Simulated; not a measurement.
Na$_{4}$HCl$_{4}$O: geometry relaxation (part 1 of 3)

The run: geometry relaxation of Na$_{4}$HCl$_{4}$O (slab, 20 atoms in the cell). Method and program: DFT PBE, scalar-relativistic, plane waves, PAW, no spin polarisation.

The structure derives from an entry of the Crystallography Open Database. The input holds or restrains some coordinates. Forces given for the steps count only the free coordinates. It belongs to a series of runs on one base structure; here: 1 H2O2 a cell, donor, over a hollow Na-Na-Na site. Figures and captions count atoms from 1; the log counts them from 0 in places.

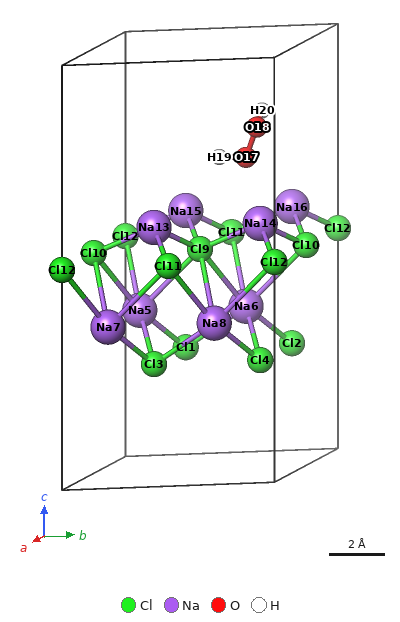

The input geometry (ball-and-stick view of the cell of the calculation, with the vacuum cut short, seen slightly off an axis; atoms are numbered from 1 in the order of the input). An atom can appear more than once, as a periodic image.

### Results in brief

- outcome: converged under the restraints of the input
- electrons treated: 142
- free energy: −21714.9206 eV
- work function, top face: 5.24 eV
- work function, bottom face: 8.65 eV
- Fermi energy: −4.372 eV
- gap on the k-point mesh: none (metallic)
- final volume: 1382.99 Å³
- work function (upper face): 5.24 eV
- largest force (length of the vector) at the end, held atoms and coordinates included: 0.413 eV/Å
- hardware: 4 threads of Arm Neoverse V2, 24 GiB of memory available, shared host
- wall time: 5.7 min (CPU time 22 min)
- peak memory: 2.6 GiB

### Notes

The electronic state found may not be the lowest one. Notes on the run: the exchange-correlation potential is rough where the density is thin.

### The input
```yaml
crystal:
  lattice:
    - [8.0547591285, 0.0, 0.0]
    - [-4.0273795643, 6.9756260266, 0.0]
    - [0.0, 0.0, 24.6140124665]
  atoms:
    - { symbol: Cl, position: [0.1666666667, 0.3333333333, 0.3250181177] }
    - { symbol: Cl, position: [0.1666666667, 0.8333333333, 0.3250181177] }
    - { symbol: Cl, position: [0.6666666667, 0.3333333333, 0.3250181177] }
    - { symbol: Cl, position: [0.6666666667, 0.8333333333, 0.3250181177] }
    - { symbol: Na, position: [0.3333333333, 0.1666666667, 0.3918162809] }
    - { symbol: Na, position: [0.3333333333, 0.6666666667, 0.3918162809] }
    - { symbol: Na, position: [0.8333333333, 0.1666666667, 0.3918162809] }
    - { symbol: Na, position: [0.8333333333, 0.6666666667, 0.3918162809] }
    - { symbol: Cl, position: [0.5, 0.5, 0.4893615069] }
    - { symbol: Cl, position: [0.5, 0.0, 0.4893615069] }
    - { symbol: Cl, position: [0.0, 0.5, 0.4893615069] }
    - { symbol: Cl, position: [0.0, 0.0, 0.4893615069] }
    - { symbol: Na, position: [0.6666666667, 0.3333333333, 0.5328606472] }
    - { symbol: Na, position: [0.6666666667, 0.8333333333, 0.5328606472] }
    - { symbol: Na, position: [0.1666666667, 0.3333333333, 0.5328606472] }
    - { symbol: Na, position: [0.1666666667, 0.8333333333, 0.5328606472] }
    - { symbol: O, position: [0.3333333333, 0.6666666667, 0.6181779031] }
    - { symbol: O, position: [0.4001800516, 0.7372712667, 0.6667152963] }
    - { symbol: H, position: [0.3108535926, 0.5339374834, 0.6192910902] }
    - { symbol: H, position: [0.2889684909, 0.7287800409, 0.6864926487] }
basis:
  ecutwfc: 420
kpoints:
  mp_grid: { grid: [2, 2, 1] }
hamiltonian:
  xc: pbe
scf:
  occupations: { method: gaussian, width: 0.05 }
output:
  forces: true
  eigenvalues: true
  write_density: true
  write_potential: true
  elf: true
  volumetric_format: npy
relax:
  adjacent_minimum: "off"
  f_tol: 0.04
  max_steps: 100
  constraints: [{ sites: [0, 1, 2, 3, 4, 5, 6, 7] }]
efield:
  axis: 3
  dipole_correction: true
  ramp_width: 0.04
```

Run as:
```bash
dft run input.yaml --threads 4 --pin off --max-ram 10240MiB --backend cpu --events-out ev --progress --plain --runs-dir out
```

### Log
```
Engine: dft, aarch64-unknown-linux-gnu
Pseudopotentials: kind: paw
Pseudopotential: Cl, paw, valence charge 7, recommended cutoff 420 eV (normal), Cl.paw
Pseudopotential: Na, paw, valence charge 9, recommended cutoff 420 eV (normal), Na.paw
Pseudopotential: O, paw, valence charge 6, recommended cutoff 420 eV (normal), O.paw
Pseudopotential: H, paw, valence charge 1, recommended cutoff 420 eV (normal), H.paw
Functional definition: PBE
  parameter kappa = 0.804
  parameter beta = 0.06672455060314922
  exchange = pbe_x(kappa = kappa, mu = beta*pi^2/3)
  correlation = pbe_c(beta = beta)
Crystal: 20 atoms, lattice volume = 1382.987 Å³
Basis set: ecut = 420 eV, 27185 PW (Γ), exchange–correlation on 108×108×360 points (8 copies of the dense FFT grid, shifted against one another)
Bands: 91, of which v1, the nominal top of the filled ones, is band 71 counted from 1 (70 counted from 0)
Symmetry: 1 space group operations
Space group: P1 (ITA 1), of the structure as read, at distance tolerance 1.1e-4 Å
k-points: 4
Non-local potential: Cl, projectors of the file, l = 0: 2, l = 1: 2, l = 2: 2
Non-local potential: Na, projectors of the file, l = 0: 3, l = 1: 2, l = 2: 1
Non-local potential: O, projectors of the file, l = 0: 2, l = 1: 2, l = 2: 1
Non-local potential: H, projectors of the file, l = 0: 2, l = 1: 1
PAW form: soft (Blöchl's): semilocal exchange-correlation on the pseudo side does not see the compensation charge
PAW one-centre angular grid: Cl, 110 points (default); XC on 64 Gauss nodes
PAW one-centre angular grid: Na, 110 points (default); XC on 64 Gauss nodes
PAW one-centre angular grid: O, 110 points (default); XC on 64 Gauss nodes
PAW one-centre angular grid: H, 110 points (default); XC on 64 Gauss nodes
Initial density: superposition of atomic densities (neutral atoms: chi_scale 0, normalization atom), corrected by the library's trained network
Initial wavefunctions: pseudopotential atomic-orbital guess
Functional: x = pbe(κ = 0.804, μ = 0.2195149727645171), c = pbe(β = 0.06672455060314922)
SCF iter   1: F=—  HF=-21711.111045 eV  |F-HF|=—  |Δ(HF+E_count)|=         —  Δρ=5.07e-3  dr2=4.75e0  ethr=1.77e-3  p=1.592 e·Å  D=2.08e-1 V/Å  ΔV_dip=-5.13 eV  dr2_dipole=2.22e0  V_vac-E_F(+/−)=3.00/8.13 eV  ⟨swp⟩=8.2  Hψ=1793  notcnv=0  defer=38
efield: sawtooth ramp at fractional position 0.9858 (placed from the atoms, in the widest stretch of the axis that holds none; the zero of the levels goes with the place), width 0.0400; the density the first Hamiltonian is built on has a dipole p = 1.592 e·Å; the dipole correction subtracts the counter field D = 2.08e-1 V/Å, which shifts the + side's vacuum level by -5.13 eV against the − side's; the planar-averaged density in the ramp window peaks in size at 8.4e-6 e/Å³
preconditioner: auto → Resta (q_TF=auto, 1.867 Å⁻¹)  ε∞=2.0  [insulator: Δε(μ)=0.404 eV  Ē_g=8.306 eV  σ=0.050 eV  W_gap=1.00  n_scr=164 (ndim 8)  ℏωp=8.1 eV  f_vac=0.633  D(μ)=0.00/eV (n_scr^D=0)  ε∞_Penn≈2.0  vacuum switching on, ρ_ref=5.0e-3 e/Å³]
SCF iter   2: F=—  HF=-21734.358462 eV  |F-HF|=—  |Δ(HF+E_count)|=    2.32e1  Δρ=6.81e-2  dr2=1.34e3  ethr=1.77e-3  p=3.285 e·Å  D=4.30e-1 V/Å  ΔV_dip=-10.58 eV  dr2_dipole=1.00e3  V_vac-E_F(+/−)=-1.42/9.16 eV  ⟨swp⟩=4.2  Hψ=646  notcnv=0  defer=37  recentre
preconditioner: auto → LDOS  [insulator: Δε(μ)=0.271 eV  Ē_g=6.324 eV  σ=0.050 eV  W_gap=0.53  n_scr=164 (ndim 8)  ℏωp=7.9 eV  f_vac=0.638  D(μ)=49.66/eV (n_scr^D=396)  ε∞_Penn≈2.5  β→1.0]
SCF iter   3: F=—  HF=-21711.005547 eV  |F-HF|=—  |Δ(HF+E_count)|=    2.34e1  Δρ=4.60e-3  dr2=4.43e0  ethr=1.77e-3  p=1.622 e·Å  D=2.12e-1 V/Å  ΔV_dip=-5.22 eV  dr2_dipole=2.12e0  V_vac-E_F(+/−)=2.95/8.17 eV  ⟨swp⟩=3.8  Hψ=620  notcnv=0  defer=26
SCF iter   4: F=—  HF=-21710.832996 eV  |F-HF|=—  |Δ(HF+E_count)|=   1.73e-1  Δρ=4.14e-3  dr2=3.40e0  ethr=1.77e-3  p=1.646 e·Å  D=2.15e-1 V/Å  ΔV_dip=-5.30 eV  dr2_dipole=1.69e0  V_vac-E_F(+/−)=2.99/8.29 eV  ⟨swp⟩=2.0  Hψ=424  notcnv=0  defer=40
SCF iter   5: F=—  HF=-21710.647873 eV  |F-HF|=—  |Δ(HF+E_count)|=   1.85e-1  Δρ=2.89e-3  dr2=1.23e0  ethr=1.77e-3  p=1.791 e·Å  D=2.34e-1 V/Å  ΔV_dip=-5.77 eV  dr2_dipole=3.28e-1  V_vac-E_F(+/−)=2.65/8.42 eV  ⟨swp⟩=1.2  Hψ=421  notcnv=0  defer=52
SCF iter   6: F=—  HF=-21710.640547 eV  |F-HF|=—  |Δ(HF+E_count)|=   7.33e-3  Δρ=1.41e-3  dr2=3.46e-1  ethr=8.65e-4  p=1.785 e·Å  D=2.34e-1 V/Å  ΔV_dip=-5.75 eV  dr2_dipole=2.11e-1  V_vac-E_F(+/−)=2.63/8.38 eV  ⟨swp⟩=2.0  Hψ=420  notcnv=0  defer=52
SCF iter   7: F=—  HF=-21710.622556 eV  |F-HF|=—  |Δ(HF+E_count)|=   1.80e-2  Δρ=9.22e-4  dr2=7.51e-2  ethr=2.44e-4  p=1.840 e·Å  D=2.41e-1 V/Å  ΔV_dip=-5.92 eV  dr2_dipole=3.00e-3  V_vac-E_F(+/−)=2.48/8.41 eV  ⟨swp⟩=2.0  Hψ=344  notcnv=0  defer=52
SCF iter   8: F=—  HF=-21710.628802 eV  |F-HF|=—  |Δ(HF+E_count)|=   6.25e-3  Δρ=1.65e-3  dr2=4.36e-1  ethr=5.29e-5  p=1.858 e·Å  D=2.43e-1 V/Å  ΔV_dip=-5.98 eV  dr2_dipole=1.19e-1  V_vac-E_F(+/−)=2.45/8.43 eV  ⟨swp⟩=2.0  Hψ=366  notcnv=0  defer=53  recentre
SCF iter   9: F=—  HF=-21710.623019 eV  |F-HF|=—  |Δ(HF+E_count)|=   5.78e-3  Δρ=7.68e-4  dr2=7.20e-2  ethr=5.29e-5  p=1.866 e·Å  D=2.44e-1 V/Å  ΔV_dip=-6.01 eV  dr2_dipole=7.98e-3  V_vac-E_F(+/−)=2.41/8.42 eV  ⟨swp⟩=2.0  Hψ=341  notcnv=0  defer=53
SCF iter  10: F=—  HF=-21710.639842 eV  |F-HF|=—  |Δ(HF+E_count)|=   1.68e-2  Δρ=1.37e-3  dr2=3.86e-1  ethr=5.07e-5  p=1.879 e·Å  D=2.46e-1 V/Å  ΔV_dip=-6.05 eV  dr2_dipole=1.94e-1  V_vac-E_F(+/−)=2.36/8.41 eV  ⟨swp⟩=2.0  Hψ=465  notcnv=0  defer=53  recentre
SCF iter  11: F=—  HF=-21710.621473 eV  |F-HF|=—  |Δ(HF+E_count)|=   1.84e-2  Δρ=3.00e-4  dr2=1.09e-2  ethr=5.07e-5  p=1.931 e·Å  D=2.53e-1 V/Å  ΔV_dip=-6.22 eV  dr2_dipole=1.28e-3  V_vac-E_F(+/−)=2.22/8.44 eV  ⟨swp⟩=2.0  Hψ=398  notcnv=0  defer=53
SCF iter  12: F=—  HF=-21710.622416 eV  |F-HF|=—  |Δ(HF+E_count)|=   9.43e-4  Δρ=2.39e-4  dr2=1.15e-2  ethr=7.68e-6  p=1.962 e·Å  D=2.57e-1 V/Å  ΔV_dip=-6.32 eV  dr2_dipole=5.21e-3  V_vac-E_F(+/−)=2.11/8.43 eV  ⟨swp⟩=2.0  Hψ=495  notcnv=0  defer=53
SCF iter  13: F=—  HF=-21710.622697 eV  |F-HF|=—  |Δ(HF+E_count)|=   2.80e-4  Δρ=2.83e-4  dr2=1.47e-2  ethr=7.68e-6  p=1.971 e·Å  D=2.58e-1 V/Å  ΔV_dip=-6.35 eV  dr2_dipole=6.29e-3  V_vac-E_F(+/−)=2.09/8.44 eV  ⟨swp⟩=2.0  Hψ=358  notcnv=0  defer=53
SCF iter  14: F=—  HF=-21710.622492 eV  |F-HF|=—  |Δ(HF+E_count)|=   2.05e-4  Δρ=3.97e-5  dr2=7.54e-5  ethr=7.68e-6  p=1.968 e·Å  D=2.57e-1 V/Å  ΔV_dip=-6.34 eV  dr2_dipole=9.39e-6  V_vac-E_F(+/−)=2.09/8.43 eV  ⟨swp⟩=1.0  Hψ=322  notcnv=0  defer=53
SCF iter  15: F=—  HF=-21710.622523 eV  |F-HF|=—  |Δ(HF+E_count)|=   3.07e-5  Δρ=3.75e-5  dr2=8.70e-5  ethr=2.82e-8  p=1.968 e·Å  D=2.58e-1 V/Å  ΔV_dip=-6.34 eV  dr2_dipole=3.29e-5  V_vac-E_F(+/−)=2.09/8.43 eV  ⟨swp⟩=30.8  Hψ=4377  notcnv=0
SCF iter  16: F=-21710.622539 eV  HF=-21710.622538 eV  |F-HF|=5.19e-7  |Δ(HF+E_count)|=   1.56e-5  Δρ=1.38e-5  dr2=9.35e-6  ethr=2.82e-8  p=1.969 e·Å  D=2.58e-1 V/Å  ΔV_dip=-6.34 eV  dr2_dipole=1.68e-6  V_vac-E_F(+/−)=2.09/8.43 eV  ⟨swp⟩=16.5  Hψ=3074  notcnv=0
SCF 1 converged in 16 iterations: F = -21710.622539 eV  dr2 = 9.35e-6
  greatest PAW one-centre occupation: 0.999 electrons in one spin orbital (limit 2), on the Na atom at site 12 (counted from 0), in its partial waves of l = 0
relax step   1: F+E_penalty+E_count = -21710.62253884 eV  Δ(F+E_penalty+E_count) = +0.000e0 eV  max|allowed force component| = 5.017e0 eV/Å  Δτ_max = 0.0000 Å  (16 SCF iters, dr2 threshold 4.00e-5 eV, accepted)
Initial density: handed on by an earlier stage of this run
Initial wavefunctions: those handed on with the density
iter 1 solved again at ethr=4.27e-4 eV; its pass at ethr=3.10e-3 eV (dr2=6.06e-1 eV) is discarded
SCF iter   1: F=—  HF=-21711.017227 eV  |F-HF|=—  |Δ(HF+E_count)|=         —  Δρ=1.34e-2  dr2=6.20e-1  ethr=4.27e-4  p=1.969 e·Å  D=2.58e-1 V/Å  ΔV_dip=-6.34 eV  dr2_dipole=2.15e-2  V_vac-E_F(+/−)=2.08/8.43 eV  ⟨swp⟩=1.2  Hψ=1352  notcnv=0  defer=53
efield: sawtooth ramp at fractional position 0.9858 (handed on by an earlier solve), width 0.0400; the density the first Hamiltonian is built on has a dipole p = 1.969 e·Å; the dipole correction subtracts the counter field D = 2.58e-1 V/Å, which shifts the + side's vacuum level by -6.34 eV against the − side's; the planar-averaged density in the ramp window peaks in size at 2.5e-6 e/Å³
preconditioner: auto → LDOS  [insulator: Δε(μ)=0.134 eV  Ē_g=7.823 eV  σ=0.050 eV  W_gap=0.65  n_scr=164 (ndim 8)  ℏωp=8.1 eV  f_vac=0.627  D(μ)=15.82/eV (n_scr^D=64)  ε∞_Penn≈2.1  β→1.0]
SCF iter   2: F=—  HF=-21710.983486 eV  |F-HF|=—  |Δ(HF+E_count)|=   3.37e-2  Δρ=3.72e-3  dr2=2.21e-1  ethr=4.27e-4  p=1.951 e·Å  D=2.55e-1 V/Å  ΔV_dip=-6.28 eV  dr2_dipole=3.98e-2  V_vac-E_F(+/−)=2.16/8.45 eV  ⟨swp⟩=4.8  Hψ=750  notcnv=0  defer=53
SCF iter   3: F=—  HF=-21710.959257 eV  |F-HF|=—  |Δ(HF+E_count)|=   2.42e-2  Δρ=1.02e-3  dr2=1.34e-2  ethr=1.56e-4  p=1.958 e·Å  D=2.56e-1 V/Å  ΔV_dip=-6.31 eV  dr2_dipole=9.47e-4  V_vac-E_F(+/−)=2.13/8.44 eV  ⟨swp⟩=2.8  Hψ=617  notcnv=0  defer=53
SCF iter   4: F=—  HF=-21710.958543 eV  |F-HF|=—  |Δ(HF+E_count)|=   7.13e-4  Δρ=5.90e-4  dr2=6.15e-3  ethr=9.44e-6  p=1.957 e·Å  D=2.56e-1 V/Å  ΔV_dip=-6.30 eV  dr2_dipole=9.66e-4  V_vac-E_F(+/−)=2.14/8.44 eV  ⟨swp⟩=2.0  Hψ=633  notcnv=0  defer=53
SCF iter   5: F=—  HF=-21710.960954 eV  |F-HF|=—  |Δ(HF+E_count)|=   2.41e-3  Δρ=2.57e-4  dr2=1.19e-3  ethr=4.33e-6  p=1.958 e·Å  D=2.56e-1 V/Å  ΔV_dip=-6.31 eV  dr2_dipole=1.13e-4  V_vac-E_F(+/−)=2.13/8.44 eV  ⟨swp⟩=2.0  Hψ=567  notcnv=0  defer=54
SCF iter   6: F=—  HF=-21710.961783 eV  |F-HF|=—  |Δ(HF+E_count)|=   8.29e-4  Δρ=1.13e-4  dr2=3.51e-4  ethr=8.40e-7  p=1.960 e·Å  D=2.56e-1 V/Å  ΔV_dip=-6.31 eV  dr2_dipole=6.05e-5  V_vac-E_F(+/−)=2.12/8.44 eV  ⟨swp⟩=2.0  Hψ=491  notcnv=0  defer=54
SCF iter   7: F=—  HF=-21710.961924 eV  |F-HF|=—  |Δ(HF+E_count)|=   1.41e-4  Δρ=3.54e-5  dr2=3.93e-5  ethr=2.47e-7  p=1.962 e·Å  D=2.57e-1 V/Å  ΔV_dip=-6.32 eV  dr2_dipole=7.44e-6  V_vac-E_F(+/−)=2.12/8.44 eV  ⟨swp⟩=2.0  Hψ=471  notcnv=0  defer=54
SCF iter   8: F=-21710.961978 eV  HF=-21710.961981 eV  |F-HF|=2.46e-6  |Δ(HF+E_count)|=   5.66e-5  Δρ=2.33e-5  dr2=2.13e-5  ethr=2.76e-8  p=1.963 e·Å  D=2.57e-1 V/Å  ΔV_dip=-6.32 eV  dr2_dipole=5.83e-6  V_vac-E_F(+/−)=2.12/8.44 eV  ⟨swp⟩=24.8  Hψ=3603  notcnv=0
SCF 2 converged in 8 iterations: F = -21710.961978 eV  dr2 = 2.13e-5
  greatest PAW one-centre occupation: 0.999 electrons in one spin orbital (limit 2), on the Na atom at site 14 (counted from 0), in its partial waves of l = 0
relax step   2: F+E_penalty+E_count = -21710.96197841 eV  Δ(F+E_penalty+E_count) = -3.394e-1 eV  max|allowed force component| = 2.310e0 eV/Å  Δτ_max = 0.1919 Å  (8 SCF iters, dr2 threshold 1.00e-4 eV, accepted)
[... from here on the SCF iterations and repeated set-up lines of each step are left out, up to the last step ...]
SCF 3 converged in 11 iterations: F = -21711.173142 eV  dr2 = 6.96e-6
relax step   3: F+E_penalty+E_count = -21711.17314232 eV  Δ(F+E_penalty+E_count) = -2.112e-1 eV  max|allowed force component| = 1.437e0 eV/Å  Δτ_max = 0.1951 Å  (11 SCF iters, dr2 threshold 1.00e-4 eV, accepted)
SCF 4 converged in 20 iterations: F = -21711.539376 eV  dr2 = 4.61e-5
relax step   4: F+E_penalty+E_count = -21711.53937568 eV  Δ(F+E_penalty+E_count) = -3.662e-1 eV  max|allowed force component| = 2.715e0 eV/Å  Δτ_max = 0.1944 Å  (20 SCF iters, dr2 threshold 1.00e-4 eV, accepted)
SCF 5 converged in 22 iterations: F = -21712.286751 eV  dr2 = 5.97e-6
relax step   5: F+E_penalty+E_count = -21712.28675067 eV  Δ(F+E_penalty+E_count) = -7.474e-1 eV  max|allowed force component| = 2.613e0 eV/Å  Δτ_max = 0.1934 Å  (22 SCF iters, dr2 threshold 1.00e-4 eV, accepted)
SCF 6 converged in 14 iterations: F = -21712.668223 eV  dr2 = 7.93e-5
relax step   6: F+E_penalty+E_count = -21712.66822251 eV  Δ(F+E_penalty+E_count) = -3.815e-1 eV  max|allowed force component| = 2.199e0 eV/Å  Δτ_max = 0.1941 Å  (14 SCF iters, dr2 threshold 1.00e-4 eV, accepted)
SCF 7 converged in 16 iterations: F = -21713.057095 eV  dr2 = 1.56e-5
relax step   7: F+E_penalty+E_count = -21713.05709478 eV  Δ(F+E_penalty+E_count) = -3.889e-1 eV  max|allowed force component| = 1.526e0 eV/Å  Δτ_max = 0.1988 Å  (16 SCF iters, dr2 threshold 1.00e-4 eV, accepted)
SCF 8 converged in 16 iterations: F = -21713.368232 eV  dr2 = 7.28e-5
relax step   8: F+E_penalty+E_count = -21713.36823193 eV  Δ(F+E_penalty+E_count) = -3.111e-1 eV  max|allowed force component| = 1.781e0 eV/Å  Δτ_max = 0.1946 Å  (16 SCF iters, dr2 threshold 1.00e-4 eV, accepted)
SCF 9 converged in 17 iterations: F = -21713.633149 eV  dr2 = 8.14e-5
relax step   9: F+E_penalty+E_count = -21713.63314861 eV  Δ(F+E_penalty+E_count) = -2.649e-1 eV  max|allowed force component| = 1.647e0 eV/Å  Δτ_max = 0.1976 Å  (17 SCF iters, dr2 threshold 1.00e-4 eV, accepted)
SCF 10 converged in 16 iterations: F = -21713.819146 eV  dr2 = 4.35e-5
relax step  10: F+E_penalty+E_count = -21713.81914629 eV  Δ(F+E_penalty+E_count) = -1.860e-1 eV  max|allowed force component| = 1.077e0 eV/Å  Δτ_max = 0.1951 Å  (16 SCF iters, dr2 threshold 1.00e-4 eV, accepted)
SCF 11 converged in 14 iterations: F = -21713.957190 eV  dr2 = 6.86e-5
relax step  11: F+E_penalty+E_count = -21713.95718956 eV  Δ(F+E_penalty+E_count) = -1.380e-1 eV  max|allowed force component| = 8.322e-1 eV/Å  Δτ_max = 0.1949 Å  (14 SCF iters, dr2 threshold 1.00e-4 eV, accepted)
SCF 12 converged in 14 iterations: F = -21714.050502 eV  dr2 = 7.04e-5
relax step  12: F+E_penalty+E_count = -21714.05050239 eV  Δ(F+E_penalty+E_count) = -9.331e-2 eV  max|allowed force component| = 4.290e-1 eV/Å  Δτ_max = 0.1970 Å  (14 SCF iters, dr2 threshold 1.00e-4 eV, accepted)
SCF 13 converged in 15 iterations: F = -21714.132549 eV  dr2 = 9.69e-6
```
